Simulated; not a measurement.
**Charge state −1 of Te_N in AlN (P6_3mc)**

Aim: the structure, spin and electronic states of Te_N in AlN (P6_3mc) with charge −1. The model is a cell of 72 host atoms with 1 N taken out and 1 Te put in.

Main program and level: unnamed code; plane-wave PAW DFT, r2SCAN; relaxation and single points of a defect supercell at fixed charge in a uniform background.

## 1. Set-up

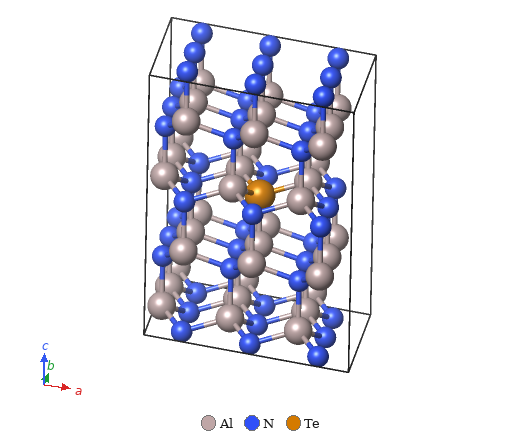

Start, viewed slightly off an axis; aluminium light grey, nitrogen blue, tellurium orange. Some periodic images of atoms are drawn too.

The cell holds 72 atoms: 36 Al, 35 N and 1 Te. Cell: a = 9.320 Å, b = 9.320 Å, c = 9.956 Å, α = 90.0°, β = 90.0°, γ = 120.0°. It derives from AlN (space group P6_3mc). Nearest the centre at fractional (0.556, 0.444, 0.440): Te35 at 0.00 Å, Al26 at 1.89 Å, Al58 at 1.89 Å, Al34 at 1.89 Å, Al33 at 1.90 Å, N28 at 3.07 Å, N32 at 3.07 Å, N60 at 3.07 Å. The cell carries charge −1.

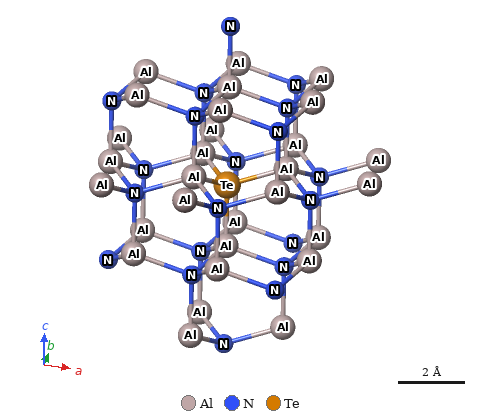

The atoms within 5 Å of the centre.

Structure file:

```xyz
72
Lattice="9.3196 0.0000 0.0000 -4.6598 8.0710 0.0000 0.0000 0.0000 9.9565" Properties=species:S:1:pos:R:3 pbc="T T T"
Al    1.5533    0.8968    2.4852
Al    0.0000    1.7936    4.9743
N     1.5533    0.8968    4.3848
N     0.0000    1.7936    1.8957
Al    1.5533    0.8968    7.4634
Al    0.0000    1.7936    9.9525
N     1.5533    0.8968    9.3631
N     0.0000    1.7936    6.8739
Al    0.0000    3.5871    2.4852
Al   -1.5533    4.4839    4.9743
N     0.0000    3.5871    4.3848
N    -1.5533    4.4839    1.8957
Al    0.0000    3.5871    7.4634
Al   -1.5533    4.4839    9.9525
N     0.0000    3.5871    9.3631
N    -1.5533    4.4839    6.8739
Al   -1.5533    6.2774    2.4852
Al   -3.1065    7.1742    4.9743
N    -1.5533    6.2774    4.3848
N    -3.1065    7.1742    1.8957
Al   -1.5533    6.2774    7.4634
Al   -3.1065    7.1742    9.9525
N    -1.5533    6.2774    9.3631
N    -3.1065    7.1742    6.8739
Al    4.6598    0.8968    2.4852
Al    3.1065    1.7936    4.9743
N     4.6598    0.8968    4.3848
N     3.1065    1.7936    1.8957
Al    4.6598    0.8968    7.4634
Al    3.1065    1.7936    9.9525
N     4.6598    0.8968    9.3631
N     3.1065    1.7936    6.8739
Al    3.1065    3.5871    2.4852
Al    1.5533    4.4839    4.9743
Te    3.1065    3.5871    4.3848
N     1.5533    4.4839    1.8957
Al    3.1065    3.5871    7.4634
Al    1.5533    4.4839    9.9525
N     3.1065    3.5871    9.3631
N     1.5533    4.4839    6.8739
Al    1.5533    6.2774    2.4852
Al    0.0000    7.1742    4.9743
N     1.5533    6.2774    4.3848
N     0.0000    7.1742    1.8957
Al    1.5533    6.2774    7.4634
Al    0.0000    7.1742    9.9525
N     1.5533    6.2774    9.3631
N     0.0000    7.1742    6.8739
Al    7.7663    0.8968    2.4852
Al    6.2130    1.7936    4.9743
N     7.7663    0.8968    4.3848
N     6.2130    1.7936    1.8957
Al    7.7663    0.8968    7.4634
Al    6.2130    1.7936    9.9525
N     7.7663    0.8968    9.3631
N     6.2130    1.7936    6.8739
Al    6.2130    3.5871    2.4852
Al    4.6598    4.4839    4.9743
N     6.2130    3.5871    4.3848
N     4.6598    4.4839    1.8957
Al    6.2130    3.5871    7.4634
Al    4.6598    4.4839    9.9525
N     6.2130    3.5871    9.3631
N     4.6598    4.4839    6.8739
Al    4.6598    6.2774    2.4852
Al    3.1065    7.1742    4.9743
N     4.6598    6.2774    4.3848
N     3.1065    7.1742    1.8957
Al    4.6598    6.2774    7.4634
Al    3.1065    7.1742    9.9525
N     4.6598    6.2774    9.3631
N     3.1065    7.1742    6.8739
```

Known beforehand: the electronic dielectric constant, (4.49, 4.49, 4.72), and the static one, (8.15, 8.15, 9.65), computed on the host (DFPT, PBEsol, on the r2SCAN cell), and a cell off the functional's own equilibrium shifts the ionic part.

The cell's shortest repeat is 9.3 Å.

## 2. Geometry, r2SCAN

Random displacements of about 0.05 Å break the site symmetry at the start, so that the relaxation can reach a distorted minimum if there is one. Forces are taken at one point at (¼, ¼, ¼). The cell holds 1 electron more than the neutral one, with a uniform background that keeps it neutral on the whole.

Input file qm1.relax/input.yaml:

```yaml
crystal:
  lattice:
    - [9.31956554, 9.0e-08, 0.0]
    - [-4.65978284, 8.07098046, 0.0]
    - [0.0, 0.0, 9.95647772]
  atoms:
    - { symbol: Al, position: [0.22222222, 0.11111111, 0.24960167] }
    - { symbol: Al, position: [0.11111111, 0.22222222, 0.49960167] }
    - { symbol: "N", position: [0.22222222, 0.11111111, 0.44039833] }
    - { symbol: "N", position: [0.11111111, 0.22222222, 0.19039833] }
    - { symbol: Al, position: [0.22222222, 0.11111111, 0.74960167] }
    - { symbol: Al, position: [0.11111111, 0.22222222, 0.99960167] }
    - { symbol: "N", position: [0.22222222, 0.11111111, 0.94039833] }
    - { symbol: "N", position: [0.11111111, 0.22222222, 0.69039833] }
    - { symbol: Al, position: [0.22222222, 0.44444444, 0.24960167] }
    - { symbol: Al, position: [0.11111111, 0.55555556, 0.49960167] }
    - { symbol: "N", position: [0.22222222, 0.44444444, 0.44039833] }
    - { symbol: "N", position: [0.11111111, 0.55555556, 0.19039833] }
    - { symbol: Al, position: [0.22222222, 0.44444444, 0.74960167] }
    - { symbol: Al, position: [0.11111111, 0.55555556, 0.99960167] }
    - { symbol: "N", position: [0.22222222, 0.44444444, 0.94039833] }
    - { symbol: "N", position: [0.11111111, 0.55555556, 0.69039833] }
    - { symbol: Al, position: [0.22222222, 0.77777778, 0.24960167] }
    - { symbol: Al, position: [0.11111111, 0.88888889, 0.49960167] }
    - { symbol: "N", position: [0.22222222, 0.77777778, 0.44039833] }
    - { symbol: "N", position: [0.11111111, 0.88888889, 0.19039833] }
    - { symbol: Al, position: [0.22222222, 0.77777778, 0.74960167] }
    - { symbol: Al, position: [0.11111111, 0.88888889, 0.99960167] }
    - { symbol: "N", position: [0.22222222, 0.77777778, 0.94039833] }
    - { symbol: "N", position: [0.11111111, 0.88888889, 0.69039833] }
    - { symbol: Al, position: [0.55555556, 0.11111111, 0.24960167] }
    - { symbol: Al, position: [0.44444444, 0.22222222, 0.49960167] }
    - { symbol: "N", position: [0.55555556, 0.11111111, 0.44039833] }
    - { symbol: "N", position: [0.44444444, 0.22222222, 0.19039833] }
    - { symbol: Al, position: [0.55555556, 0.11111111, 0.74960167] }
    - { symbol: Al, position: [0.44444444, 0.22222222, 0.99960167] }
    - { symbol: "N", position: [0.55555556, 0.11111111, 0.94039833] }
    - { symbol: "N", position: [0.44444444, 0.22222222, 0.69039833] }
    - { symbol: Al, position: [0.55555556, 0.44444444, 0.24960167] }
    - { symbol: Al, position: [0.44444444, 0.55555556, 0.49960167] }
    - { symbol: Te, position: [0.55555556, 0.44444444, 0.44039833] }
    - { symbol: "N", position: [0.44444444, 0.55555556, 0.19039833] }
    - { symbol: Al, position: [0.55555556, 0.44444444, 0.74960167] }
    - { symbol: Al, position: [0.44444444, 0.55555556, 0.99960167] }
    - { symbol: "N", position: [0.55555556, 0.44444444, 0.94039833] }
    - { symbol: "N", position: [0.44444444, 0.55555556, 0.69039833] }
    - { symbol: Al, position: [0.55555556, 0.77777778, 0.24960167] }
    - { symbol: Al, position: [0.44444444, 0.88888889, 0.49960167] }
    - { symbol: "N", position: [0.55555556, 0.77777778, 0.44039833] }
    - { symbol: "N", position: [0.44444444, 0.88888889, 0.19039833] }
    - { symbol: Al, position: [0.55555556, 0.77777778, 0.74960167] }
    - { symbol: Al, position: [0.44444444, 0.88888889, 0.99960167] }
    - { symbol: "N", position: [0.55555556, 0.77777778, 0.94039833] }
    - { symbol: "N", position: [0.44444444, 0.88888889, 0.69039833] }
    - { symbol: Al, position: [0.88888889, 0.11111111, 0.24960167] }
    - { symbol: Al, position: [0.77777778, 0.22222222, 0.49960167] }
    - { symbol: "N", position: [0.88888889, 0.11111111, 0.44039833] }
    - { symbol: "N", position: [0.77777778, 0.22222222, 0.19039833] }
    - { symbol: Al, position: [0.88888889, 0.11111111, 0.74960167] }
    - { symbol: Al, position: [0.77777778, 0.22222222, 0.99960167] }
    - { symbol: "N", position: [0.88888889, 0.11111111, 0.94039833] }
    - { symbol: "N", position: [0.77777778, 0.22222222, 0.69039833] }
    - { symbol: Al, position: [0.88888889, 0.44444444, 0.24960167] }
    - { symbol: Al, position: [0.77777778, 0.55555556, 0.49960167] }
    - { symbol: "N", position: [0.88888889, 0.44444444, 0.44039833] }
    - { symbol: "N", position: [0.77777778, 0.55555556, 0.19039833] }
    - { symbol: Al, position: [0.88888889, 0.44444444, 0.74960167] }
    - { symbol: Al, position: [0.77777778, 0.55555556, 0.99960167] }
    - { symbol: "N", position: [0.88888889, 0.44444444, 0.94039833] }
    - { symbol: "N", position: [0.77777778, 0.55555556, 0.69039833] }
    - { symbol: Al, position: [0.88888889, 0.77777778, 0.24960167] }
    - { symbol: Al, position: [0.77777778, 0.88888889, 0.49960167] }
    - { symbol: "N", position: [0.88888889, 0.77777778, 0.44039833] }
    - { symbol: "N", position: [0.77777778, 0.88888889, 0.19039833] }
    - { symbol: Al, position: [0.88888889, 0.77777778, 0.74960167] }
    - { symbol: Al, position: [0.77777778, 0.88888889, 0.99960167] }
    - { symbol: "N", position: [0.88888889, 0.77777778, 0.94039833] }
    - { symbol: "N", position: [0.77777778, 0.88888889, 0.69039833] }
  host:
    repeats: [3, 3, 2]
    atoms:
      - { symbol: Al, position: [0.66666667, 0.33333333, 0.49920333] }
      - { symbol: Al, position: [0.33333333, 0.66666667, 0.99920333] }
      - { symbol: "N", position: [0.66666667, 0.33333333, 0.88079667] }
      - { symbol: "N", position: [0.33333333, 0.66666667, 0.38079667] }
total_charge: -1
basis:
  ecutwfc: 500
  xc_grid: 2
hamiltonian:
  xc: r2scan
  pseudopotentials: { kind: paw, paw: { folder: soft_1 } }
kpoints:
  mp_grid: { grid: [1, 1, 1], shift: [0.25, 0.25, 0.25] }
scf:
  occupations: { method: fixed }
  max_iter: 60
output:
  forces: true
  charged_corrections:
    epsilon: [4.49, 4.49, 4.72]
    static_epsilon: [8.15, 8.15, 9.65]
    defect_position: [0.555556, 0.444444, 0.440398]
relax:
  f_tol: 0.02
  max_steps: 80
  random_displacement: { amplitude: 0.05, seed: 6954 }
checkpoint:
  write: "../qm1.relax.run"
  compress: false
  write_wavefunctions: true
  write_every: 100000
```

The run is started by

```bash
> dft run input.yaml --threads 4 --pin off --max-ram 7536MiB --backend cpu --events-out ev --progress --plain --runs-dir out
```

Numbers of over 12 decimals in the logs are rounded to 6 here.

The program printed:

```text
[... repeated set-up lines and file paths are left out, and long positions are rounded to six places ...]
Engine: dft, aarch64-unknown-linux-gnu
Pseudopotentials: kind: paw
Pseudopotential: Al, paw, valence charge 3, recommended cutoff 500 eV (meta_gga), soft_1/Al.paw
Pseudopotential: N, paw, valence charge 5, recommended cutoff 500 eV (meta_gga), soft_1/N.paw
Pseudopotential: Te, paw, valence charge 16, recommended cutoff 500 eV (meta_gga), soft_1/Te.paw
Functional definition: r2SCAN
  parameter k0 = 0.174
  parameter k1 = 0.065
  parameter a1 = 4.9479
  exchange = r2scan_x(k0 = k0, k1 = k1, a1 = a1)
  correlation = r2scan_c
Crystal: 72 atoms, lattice volume = 748.907 Å³
Basis set: ecut = 500 eV, 18913 PW (Γ), exchange–correlation on 144×144×150 points (8 copies of the dense FFT grid, shifted against one another)
Bands: 222, of which v1, the nominal top of the filled ones, is band 150 counted from 1 (149 counted from 0)
Symmetry: 1 space group operations
k-points: 1
Non-local potential: Al, projectors of the file, l = 0: 2, l = 1: 2, l = 2: 1
Non-local potential: N, projectors of the file, l = 0: 2, l = 1: 2, l = 2: 1
Non-local potential: Te, projectors of the file, l = 0: 2, l = 1: 2, l = 2: 2, l = 3: 1
PAW form: soft (Blöchl's): semilocal exchange-correlation on the pseudo side does not see the compensation charge
PAW frozen core: Al, regenerated for the run's functional (the file was generated under x = pbe(κ = 0.804, μ = 0.219515), c = pbe(β = 0.066725))
PAW frozen core: N, regenerated for the run's functional (the file was generated under x = pbe(κ = 0.804, μ = 0.219515), c = pbe(β = 0.066725))
PAW frozen core: Te, regenerated for the run's functional (the file was generated under x = pbe(κ = 0.804, μ = 0.219515), c = pbe(β = 0.066725))
PAW one-centre angular grid: Al, 302 points (default); XC on 160 Gauss nodes
PAW one-centre angular grid: N, 302 points (default); XC on 160 Gauss nodes
PAW one-centre angular grid: Te, 590 points (default); XC on 160 Gauss nodes
Initial density: superposition of atomic densities (chi_scale 0.1, normalization cell, long waves kept (reshape's long-wave potential 0.44 eV rms))
Initial wavefunctions: pseudopotential atomic-orbital guess
Functional: x = r2scan, c = r2scan; τ floored in thin density (d = 2e-4 eV/Å³)
SCF iter   1: F=—  HF=-40028.881763 eV  |F-HF|=—  |Δ(HF+E_count)|=         —  Δρ=1.27e-1  dr2=1.55e2  dr2_τ=1.81e1  ethr=3.10e-3  ⟨swp⟩=7.0  Hψ=767  notcnv=0  defer=69
preconditioner: auto → Resta (q_TF=auto, 2.342 Å⁻¹)  ε∞=3.3  [insulator: Δε(μ)=0.195 eV  Ē_g=15.165 eV  n_scr=162 (ndim 8)  ℏωp=23.1 eV  f_vac=0.000  ε∞_Penn≈3.3]
SCF iter   2: F=—  HF=-39992.581651 eV  |F-HF|=—  |Δ(HF+E_count)|=    3.63e1  Δρ=4.62e-2  dr2=1.28e1  dr2_τ=3.23e0  ethr=3.10e-3  ⟨swp⟩=5.0  Hψ=484  notcnv=0  defer=68
SCF iter   3: F=—  HF=-39995.562103 eV  |F-HF|=—  |Δ(HF+E_count)|=    2.98e0  Δρ=2.27e-2  dr2=2.68e0  dr2_τ=1.55e-1  ethr=3.10e-3  ⟨swp⟩=5.0  Hψ=516  notcnv=0  defer=68
SCF iter   4: F=—  HF=-39995.818056 eV  |F-HF|=—  |Δ(HF+E_count)|=   2.56e-1  Δρ=4.96e-3  dr2=3.46e-1  dr2_τ=1.06e-2  ethr=8.93e-4  ⟨swp⟩=4.0  Hψ=306  notcnv=0  defer=70
SCF iter   5: F=—  HF=-39995.812205 eV  |F-HF|=—  |Δ(HF+E_count)|=   5.85e-3  Δρ=2.83e-3  dr2=1.38e-1  dr2_τ=3.07e-3  ethr=1.15e-4  ⟨swp⟩=4.0  Hψ=270  notcnv=0  defer=70
SCF iter   6: F=—  HF=-39995.800984 eV  |F-HF|=—  |Δ(HF+E_count)|=   1.12e-2  Δρ=9.97e-4  dr2=1.40e-2  dr2_τ=1.55e-4  ethr=4.59e-5  ⟨swp⟩=3.0  Hψ=234  notcnv=0  defer=70
SCF iter   7: F=—  HF=-39995.800794 eV  |F-HF|=—  |Δ(HF+E_count)|=   1.90e-4  Δρ=3.84e-4  dr2=2.28e-3  dr2_τ=4.30e-5  ethr=4.67e-6  ⟨swp⟩=3.0  Hψ=268  notcnv=0  defer=70
SCF iter   8: F=—  HF=-39995.800203 eV  |F-HF|=—  |Δ(HF+E_count)|=   5.91e-4  Δρ=9.72e-5  dr2=1.14e-4  dr2_τ=3.97e-6  ethr=7.59e-7  ⟨swp⟩=3.0  Hψ=301  notcnv=0  defer=70
[...]
relax step  10: F+E_penalty+E_count = -40014.44817560 eV  Δ(F+E_penalty+E_count) = -8.524e-3 eV  max|allowed force component| = 7.404e-2 eV/Å  Δτ_max = 0.0093 Å  (4 SCF iters, dr2 threshold 8.37e-6 eV, accepted)
relax step  12: F+E_penalty+E_count = -40014.44956093 eV  Δ(F+E_penalty+E_count) = -2.527e-4 eV  max|allowed force component| = 6.970e-3 eV/Å  Δτ_max = 0.0027 Å  (5 SCF iters, accepted)
NSCF: frozen V_eff on 1 k-points
[...]
SCF 13 converged in 2 iterations: F = -40014.449561 eV  dr2 = 7.05e-9
NSCF: frozen V_eff on 1 k-points
[...]
SCF converged after 2 iterations
Free energy (F): -40014.449561 eV
Harris-Foulkes:  -40014.449561 eV  (|F-HF|=4.87e-9)
Internal energy: -40014.449561 eV  (E = F + TS)
E sigma→0 (E₀):  -40014.449561 eV
Fermi energy:    11.428474 eV
--- Per-component energies (eV) ---
  E_band       = 269.485412
  E_kinetic    = 5777.922933
  E_local      = -9034.670582  (includes V_loc(G=0)·N_el)
  E_nonlocal   = 1617.718708
  E_hartree    = 3634.563367
  E_xc         = -3543.555206
  E_vxc        = -4300.512387  (∫ρ·V_xc dr)
  E_paw        = -26356.419051  (= ΣΔE_a)
  E_vpaw       = -1289.348985  (= ΣTr[D̂ρ^β])
  E_aug_tail   = 0.000244  (compensation charges beyond the density's cutoff)
  E_vtau       = 229.248464  (kinetic-family band-sum trace: ∫τ·v_τ [+ j·A + Jᵃ·Aᵃ] dr)
  E_ewald      = -12107.096188
  E_core_change = -2.913786  (= ΣΔE_core)
  E_smearing   = -0.000000  (= −TS)
  E_closure    = -0.000000  (closes the sum)
  E_deformation_potential = -17.705501  (in the stress; not in F)
  Σ components = -40014.449561   (vs F -40014.449561, Δ=0.00e0)
--- Forces (eV/Å), atoms counted from 1 ---
  atom   1  Al     0.00213612     0.00167109     0.00133690
  atom   2  Al     0.00103600     0.00132162     0.00068844
  [... 23 atoms left out ...]
  atom  26  Al     0.00688626     0.00179138     0.00308957
  [... 1 atom left out ...]
  atom  28  N     -0.00027872     0.00026709     0.00271733
  [... 3 atoms left out ...]
  atom  32  N     -0.00104149     0.00371735     0.00401378
  atom  33  Al     0.00065180    -0.00114573    -0.00174159
  atom  34  Al     0.00621102    -0.00059157     0.00087535
  atom  35  Te     0.00250426    -0.00196482    -0.00203466
  [... 4 atoms left out ...]
  atom  40  N     -0.00141315     0.00002257     0.00116157
  [... 17 atoms left out ...]
  atom  58  Al    -0.00216592    -0.00329565    -0.00106394
  [... 1 atom left out ...]
  atom  60  N     -0.00004061    -0.00098007     0.00246229
  [... 3 atoms left out ...]
  atom  64  N      0.00147170     0.00135973     0.00175580
  [... 8 atoms left out ...]
  max |Σ_I F_I| component: 4.34e-2 eV/Å
--- Charged-cell corrections in eV (Makov–Payne, q = -1.000 e, ε = [8.150, 8.150, 9.650]) ---
  F (periodic)     = -40014.449561  (uncorrected; the corrections below are reported, never added to it)
  E_corr1          = +0.262777  (monopole, q²α_M/2ε̄L, of the cell on which ε is isotropic)
  F Makov-Payne    = -40014.186783  (F + E_corr1; no measured alignment; for a localised charge, not one spread in a band: unchecked)
  no potential alignment in this run, which stands beside a crystal: run the host's input off dft write-host-input, and read the two finished runs by dft place-levels (neither reads a slab, a wire or a sheet, whose cell leaves a vacuum)
--- Band table (eV) ---
  k-point 0: bands = ["-27.6331", "-27.6228", "-27.6085", "-27.5909", [... 214 left out ...] "18.3090", "18.3768", "18.4941", "18.6157"]
--- Relaxed structure (12 steps of the walk, 11 accepted, 0 SCFs on fresh bases) ---
  F+E_penalty+E_count = -40014.44956093 eV   max|allowed force component| = 6.970e-3 eV/Å
  atoms:
    - { symbol: Al, position: [0.222227, 0.112491, 0.245400] }
    - { symbol: Al, position: [0.110725, 0.221998, 0.497940] }
    [... 23 atoms left out ...]
    - { symbol: Al, position: [0.406773, 0.147584, 0.523479] }
    [... 1 atom left out ...]
    - { symbol: N, position: [0.440257, 0.214135, 0.173878] }
    [... 3 atoms left out ...]
    - { symbol: N, position: [0.444543, 0.223164, 0.711814] }
    - { symbol: Al, position: [0.555190, 0.444417, 0.188244] }
    - { symbol: Al, position: [0.422515, 0.584812, 0.516761] }
    - { symbol: Te, position: [0.549118, 0.433288, 0.435292] }
    [... 4 atoms left out ...]
    - { symbol: N, position: [0.441512, 0.558948, 0.701975] }
    [... 17 atoms left out ...]
    - { symbol: Al, position: [0.828001, 0.585653, 0.516565] }
    [... 1 atom left out ...]
    - { symbol: N, position: [0.787230, 0.561086, 0.180675] }
    [... 3 atoms left out ...]
    - { symbol: N, position: [0.783822, 0.559331, 0.701932] }
    [... 8 atoms left out ...]
```

The job ended after 2.8 min (4 threads of Arm Neoverse V1, shared host; peak memory 1.7 GiB).

(Continued in part 2 of 2.)

[Logs are printed without paths, hosts, clocks, repeated set-up lines and the standing remarks that a program may print on its own settings, such as how far it seeks lower states.]

[Hosts, paths, dates, database ids (printed as entryN), source tags and the programs' standing remarks are cut or masked in the printed files.]

[A defect's name tells the site on which it was built; relaxed atoms can leave that site.]

[For some hosts the program warned that the k-mesh of the response run may be too coarse for force constants and the static dielectric constant; such warnings are not shown here.]
